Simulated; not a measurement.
# H_S in Rb2Ni3S4 (Fmmm): charge-transition levels and formation energies

Wanted: the transition levels of a hydrogen on a lattice site in Rb2Ni3S4 (Fmmm), from a cell of 36 host atoms with 1 S taken out and 1 H put in.

Main program and level: unnamed code; place-levels on PBEsol runs: charge-transition levels and formation energies with image-charge correction and potential alignment at the atomic sites.

### Step 1. The structure

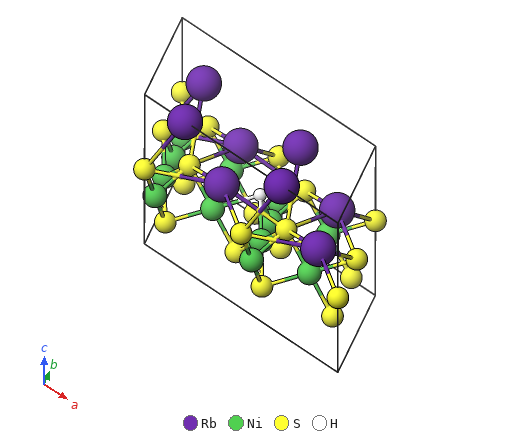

The starting structure, seen slightly off an axis (rubidium purple, nickel green, sulfur yellow, hydrogen white). Some periodic images of atoms are drawn too.

The cell holds 36 atoms: 8 Rb, 12 Ni, 15 S and 1 H. Cell: a = 11.438 Å, b = 11.438 Å, c = 7.399 Å, α = 101.5°, β = 101.5°, γ = 118.9°. It derives from Rb2Ni3S4 (space group Fmmm). Nearest the centre at fractional (0.468, 0.636, 0.209): H17 at 0.00 Å, Ni30 at 2.18 Å, Ni13 at 2.19 Å, Ni32 at 2.19 Å, S18 at 2.84 Å, S24 at 3.30 Å, S6 at 3.33 Å, S33 at 3.33 Å.

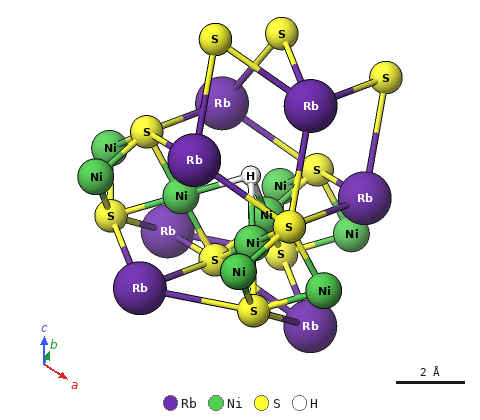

The atoms within 5 Å of the centre.

As a file:

```xyz
36
Lattice="5.8096 9.8528 0.0000 5.8096 -9.8528 0.0000 -2.9048 0.0000 -6.8047" Properties=species:S:1:pos:R:3 pbc="T T T"
Rb    0.0000    0.0000   -4.6401
Rb    2.9048    0.0000   -2.1646
Ni    0.0000    0.0000    0.0000
Ni    1.4524    2.4632    0.0000
Ni    1.4524   -2.4632    0.0000
S     2.9048   -3.2741   -1.4204
S     0.0000   -3.2741   -5.3843
S     2.9048    3.2741   -1.4204
S     0.0000    3.2741   -5.3843
Rb    2.9048   -4.9264   -4.6401
Rb    5.8096   -4.9264   -2.1646
Ni    2.9048   -4.9264    0.0000
Ni    4.3572   -2.4632    0.0000
Ni    4.3572   -7.3896    0.0000
S     5.8096   -8.2005   -1.4204
S     2.9048   -8.2005   -5.3843
H     5.8096   -1.6523   -1.4204
S     2.9048   -1.6523   -5.3843
Rb    2.9048    4.9264   -4.6401
Rb    5.8096    4.9264   -2.1646
Ni    2.9048    4.9264    0.0000
Ni    4.3572    7.3896    0.0000
Ni    4.3572    2.4632    0.0000
S     5.8096    1.6523   -1.4204
S     2.9048    1.6523   -5.3843
S     5.8096    8.2005   -1.4204
S     2.9048    8.2005   -5.3843
Rb    5.8096    0.0000   -4.6401
Rb    8.7144    0.0000   -2.1646
Ni    5.8096    0.0000    0.0000
Ni    7.2620    2.4632    0.0000
Ni    7.2620   -2.4632    0.0000
S     8.7144   -3.2741   -1.4204
S     5.8096   -3.2741   -5.3843
S     8.7144    3.2741   -1.4204
S     5.8096    3.2741   -5.3843
```

Screening for the image-charge correction: ε∞ = (8.51, 8.48, 4.74), ε0 = (11.03, 10.99, 8.53), computed on the host (DFPT, PBEsol).

The cell's shortest repeat is 7.4 Å.

### Step 2. The runs of each charge state

A transition level is the Fermi level at which two charge states cost the same, so each charge needs its own total energy, at its own relaxed structure.

Each atom starts 0.05 Å or so off its site in a random direction. Forces are taken at one point at (¼, ¼, ¼). The cell holds 1 electron more than the neutral one, with a uniform background that keeps it neutral on the whole.

One of the inputs; charge, spin and start change from state to state.

Input file qm1.relax/input.yaml:

```yaml
crystal:
  lattice:
    - [2.90478861, 4.92638662, 0.0]
    - [2.90478861, -4.92638662, 0.0]
    - [-2.90478861, 0.0, -6.80468821]
  atoms:
    - { symbol: Rb, position: [0.34094938, 0.34094938, 0.68189876] }
    - { symbol: Rb, position: [0.65905062, 0.65905062, 0.31810124] }
    - { symbol: Ni, position: [0.0, 0.0, 0.0] }
    - { symbol: Ni, position: [0.5, 0.0, 0.0] }
    - { symbol: Ni, position: [0.0, 0.5, 0.0] }
    - { symbol: S, position: [0.27206653, 0.93666548, 0.20873202] }
    - { symbol: S, position: [0.06333452, 0.72793347, 0.79126798] }
    - { symbol: S, position: [0.93666548, 0.27206653, 0.20873202] }
    - { symbol: S, position: [0.72793347, 0.06333452, 0.79126798] }
  supercell: [2, 2, 1]
  defects: [{ substitution: { at: 16, symbol: H } }]
total_charge: -1
basis:
  ecutwfc: 420
  xc_grid: 2
hamiltonian:
  xc: pbesol
kpoints:
  mp_grid: { grid: [1, 1, 1], shift: [0.25, 0.25, 0.25] }
scf:
  occupations: { method: fixed }
  max_iter: 100
output:
  forces: true
  charged_corrections: { epsilon: [8.51, 8.48, 4.74], static_epsilon: [11.03, 10.99, 8.53] }
relax:
  f_tol: 0.01
  max_steps: 80
  random_displacement: { amplitude: 0.05, seed: 6743 }
checkpoint:
  write: "../qm1.relax.run"
  compress: false
  write_wavefunctions: true
  write_every: 100000
```

The run is started by

```
$ dft run input.yaml --threads 4 --pin off --max-ram 6594MiB --backend cpu --events-out ev --progress --plain --runs-dir out
```

The relaxed structure is kept and the sampling changed to a 2×2×2 shifted mesh.

The run of this state that the levels use, under PBEsol:

Input file qm1.point/input.yaml:

```yaml
crystal:
  checkpoint: "../qm1.relax.run"
  host: checkpoint
total_charge: -1
basis:
  ecutwfc: 420
  xc_grid: 2
hamiltonian:
  xc: pbesol
kpoints:
  mp_grid: { grid: [2, 2, 2], shift: [0.5, 0.5, 0.5] }
scf:
  occupations: { method: fermi_dirac, width: 0.01 }
  max_iter: 100
output:
  forces: true
  eigenvalues: true
  charged_corrections:
    epsilon: [8.51, 8.48, 4.74]
    static_epsilon: [11.03, 10.99, 8.53]
    defect_position: [0.468214, 0.635822, 0.208071]
  eigenstates: { localisation: true }
  populations: true
  band_densities: [{ bands: [v1, v1] }, { bands: [c1, c1] }]
  write_density: true
  write_potential: true
  volumetric_format: npy
checkpoint:
  read: "../qm1.relax.run"
  write: "../qm1.point.run"
  compress: false
  write_wavefunctions: false
  write_every: 100000
```

Relaxations under PBEsol at one point at (¼, ¼, ¼); times on 4 threads of Arm Neoverse V2, shared host:

```
charge  moment (μB)  occupations    outcome  steps  largest displacement against the far atoms (Å)     time
    −1            0        fixed  converged     10                                            0.74  1.7 min
     0            1        fixed  converged      9                                            0.68  3.6 min
    +1            0        fixed  converged      9                                            0.62     88 s
    +2            1        fixed  converged     13                                            0.61  5.5 min
```

Single points under PBEsol at a 2×2×2 shifted mesh; times on 4 threads of Arm Neoverse V2, shared host:

```
charge  moment (μB)  occupations    outcome     time
    −1            0  fermi-dirac  converged     45 s
     0            1  fermi-dirac  converged  2.1 min
    +1            0  fermi-dirac  converged     57 s
    +2            1  fermi-dirac  converged  2.3 min
```

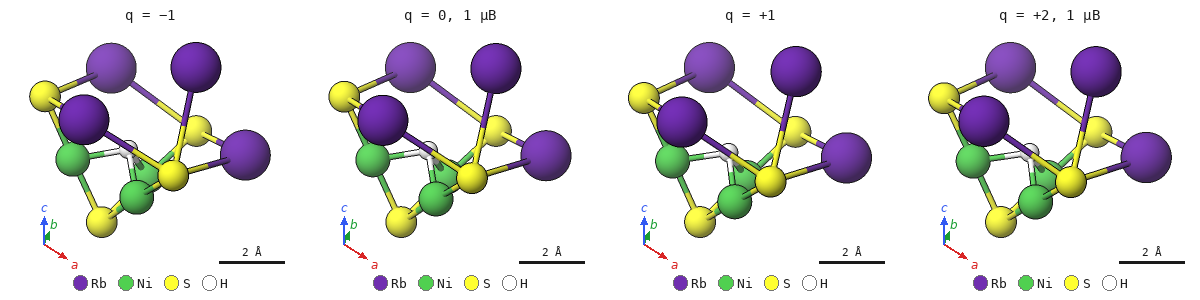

The structures near the centre after relaxation with PBEsol, by charge.

Distances (Å) from H17 to the nearest atoms after relaxation with PBEsol:

```
charge  moment (μB)       1.       2.       3.      4.      5.      6.
    −1            0  Ni 1.67  Ni 1.76  Ni 1.93  S 2.45  S 3.03  S 3.11
     0            1  Ni 1.73  Ni 1.75  Ni 1.87  S 2.44  S 3.09  S 3.12
    +1            0  Ni 1.77  Ni 1.78  Ni 1.81  S 2.44  S 3.13  S 3.13
    +2            1  Ni 1.78  Ni 1.78  Ni 1.81  S 2.44  S 3.14  S 3.15
```

### Step 3. Placing the levels, PBEsol

A charged cell interacts with its images and the background, and its potential has another zero than the host's. place-levels removes the first by a point-charge model, screened by the static dielectric constant since the ions have relaxed around the charge, and the second by comparing potentials at atoms far from the defect.

The host is a run of the defect-free crystal in the same cutoffs, grids and k-points, so that basis and sampling errors cancel in part in the differences. The host is run in a cell of 9 atoms on a matching mesh. Its band edges are searched through the zone by a band path, so the gap is smaller than, or equal to, that on the mesh. Chemical potentials are energies per atom of S (S12 rings, Pnnm, not the stable S8 form) and H (H2 molecule), run with the same functional and cutoff.

Input file levels.point.yaml:

```yaml
host:
  run: host.point.run
states: [qm1.point.run, q0_M1.point.run, qp1.point.run, qp2_M1.point.run]
geometry_from:
  qm1.point.run: qm1.relax.run
  q0_M1.point.run: q0_M1.relax.run
  qp1.point.run: qp1.relax.run
  qp2_M1.point.run: qp2_M1.relax.run
  host.point.run: host.relax.run
chemical_potentials:
  S:
    energy: -884.879081
    dataset: "<sha256 of the dataset>"
  H:
    energy: -15.609288
    dataset: "<sha256 of the dataset>"
```

The run is started by

```
$ dft place-levels levels.point.yaml -- --threads 4 --pin off --max-ram 6594MiB
```

Numbers of over 12 decimals in the logs are rounded to 6 here.

What it wrote:

```text
[... repeated set-up lines and file paths are left out, and long positions are rounded to six places ...]
(+2/+1) 0.002 eV beneath the valence edge (-0.209 eV without the band-filling correction), in the valence band
(+1/0) 0.376 eV above the valence edge, 0.339 eV under the conduction edge
(0/-1) 0.768 eV above the valence edge (+0.846 eV without the band-filling correction), in the conduction band
formation energy of charge +2: +1.643 eV with the Fermi level at the valence edge
formation energy of charge +1: +1.640 eV with the Fermi level at the valence edge
formation energy of charge 0: +2.016 eV with the Fermi level at the valence edge
formation energy of charge -1: +2.785 eV with the Fermi level at the valence edge
  edges by pbesol, gap 0.715 eV; the host is sampled to repeats of 23.24 Å
  the defect's cells are sampled to repeats of 23.24 Å, like sampling
  charge +2: -108725.4879 eV with its correction of -0.337 eV, at epsilon [11.03, 10.99, 8.53], aligned at sites: -0.6045 eV, mean over 24 atomic sites at or beyond 3.70 Å from the host's site at [0.4683, 0.6360, 0.2087] by the defect at [0.4682, 0.6358, [...]
  states[3] (qp2_M1.point.run): levels filled in part (TS 0.001 eV): its energy is of no whole electron's
  charge +1: -108718.1542 eV with its correction of -0.121 eV, at epsilon [11.03, 10.99, 8.53], aligned at sites: -0.3388 eV, mean over 24 atomic sites at or beyond 3.70 Å from the host's site at [0.4683, 0.6360, 0.2087] by the defect at [0.4682, 0.6358, [...]
  charge 0: +0.000 eV for its dipole among its images, +0.000 omitted
  charge -1: -108701.8469 eV with its correction of +0.347 eV, at epsilon [11.03, 10.99, 8.53], aligned at sites: -0.1287 eV, mean over 24 atomic sites at or beyond 3.70 Å from the host's site at [0.4683, 0.6360, 0.2087] by the defect at [0.4682, 0.6358, [...]
  states[0] (qm1.point.run): levels filled in part (TS 0.004 eV): its energy is of no whole electron's
  of states[3] (qp2_M1.point.run): how wide its charge is, is not read beside other atoms or cores, and a band state would take no correction. [...]
  of states[2] (qp1.point.run): how wide its charge is, is not read beside other atoms or cores, and a band state would take no correction. [...]
  of states[1] (q0_M1.point.run): its displacements don't fall off away from the defect: farther atoms stand 0.048 Å off the host's places. [...]
  of states[0] (qm1.point.run): how wide its charge is, is not read beside other atoms or cores, and a band state would take no correction. [...]
```

The job ended after 0.19 s (4 threads of Arm Neoverse V2, shared host).

Under PBEsol the gap is 0.71 eV, (+2/+1) 0.00 (with band filling), (+1/0) 0.38, (0/−1) 0.77 (outside the gap) (with band filling) eV.

Levels between the charges placed, in eV above the valence top:

```
        gap (eV)  (+2/+1)  (+1/0)  (0/−1)
PBEsol      0.71     0.00    0.38    0.77
```

Corrections by state:

```
charge  moment (μB)  image terms and alignment (eV)  band filling (eV)                                 ε used  over the lowest of its charge, as the program ranks them, band filling apart (eV)
    +2          1.0                          -0.337             -0.207  principal values (8.53, 10.99, 11.03)                                                                              0.000
    +1          0.0                          -0.121                  -  principal values (8.53, 10.99, 11.03)                                                                              0.000
     0          1.0                           0.000                  -                                      -                                                                              0.000
    −1          0.0                           0.347             -0.077  principal values (8.53, 10.99, 11.03)                                                                              0.000
```

From the program's caveats on the states, each cut to its opening words:

- charge +2 (1 μB), +1, −1: how wide its charge is, is not read beside other atoms or cores, and a band state would take no correction
- charge +2 (1 μB): a band-filling correction moves a carrier to the host's band edge, which changes its energy by -0.207 eV
- charge +2 (1 μB): its alignment with the host at atomic sites is doubtful: the mean over the far sites moves by +0.0878 eV from their farther parts to their nearer, more than [...]
- charge +2 (1 μB): the far atoms show a dipole or second moment of the defect's charge, for which the correction takes or leaves out 0.146 eV: further moments aren't read, and [...]
- charge +2 (1 μB): its displacements don't fall off away from the defect: farther atoms stand 0.075 Å off the host's places
- charge +1: its displacements don't fall off away from the defect: farther atoms stand 0.041 Å off the host's places
- charge 0 (1 μB): its displacements don't fall off away from the defect: farther atoms stand 0.048 Å off the host's places
- charge −1: a band-filling correction moves a carrier to the host's band edge, which changes its energy by -0.077 eV
- charge −1: the host's ions (past the first shell or, of a walk that freed a part, those that it held) aren't shown at rest: they stand up to 0.315 Å off their sites, 3.96 [...]
- charge −1: its displacements don't fall off away from the defect: farther atoms stand 0.047 Å off the host's places

Chemical potentials of the elements' reference phases, run alike. Formation energies (elemental references), with the Fermi level at the valence top and at the conduction bottom (gap 0.71 eV):

```
charge  at valence top (eV)  at conduction bottom (eV)  correction included (eV)
    +2                 1.64                       3.07                     -0.54
    +1                 1.64                       2.36                     -0.12
     0                 2.02                       2.02                      0.00
    −1                 2.78                       2.07                      0.27
```

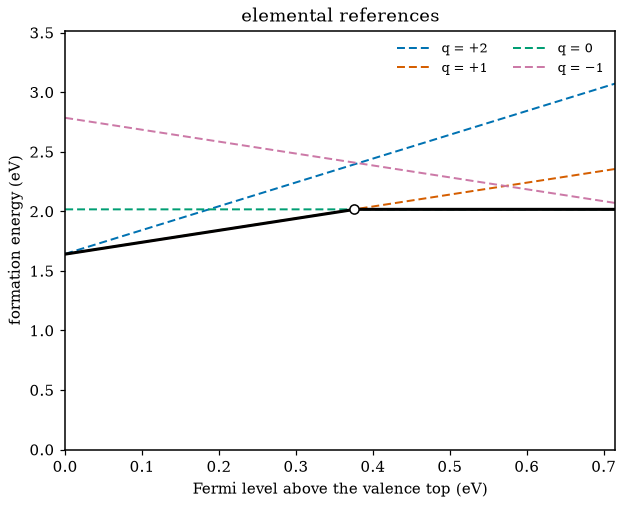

Formation energy against Fermi level; the thick line follows the lowest charge state and circles mark the transition levels.

[end of part 1 of 2]

[Logs are printed without paths, hosts, clocks, repeated set-up lines and the standing remarks that a program may print on its own settings, such as how far it seeks lower states.]

[Hosts, paths, dates, database ids (printed as entryN), source tags and the programs' standing remarks are cut or masked in the printed files.]

[Where a table of states has a column of steps, it counts the stored structures, which are thinned; the runs took as many ionic steps or more.]

[A defect's name tells the site on which it was built; relaxed atoms can leave that site.]

[For some hosts the program warned that the k-mesh of the response run may be too coarse for force constants and the static dielectric constant; such warnings are not shown here.]
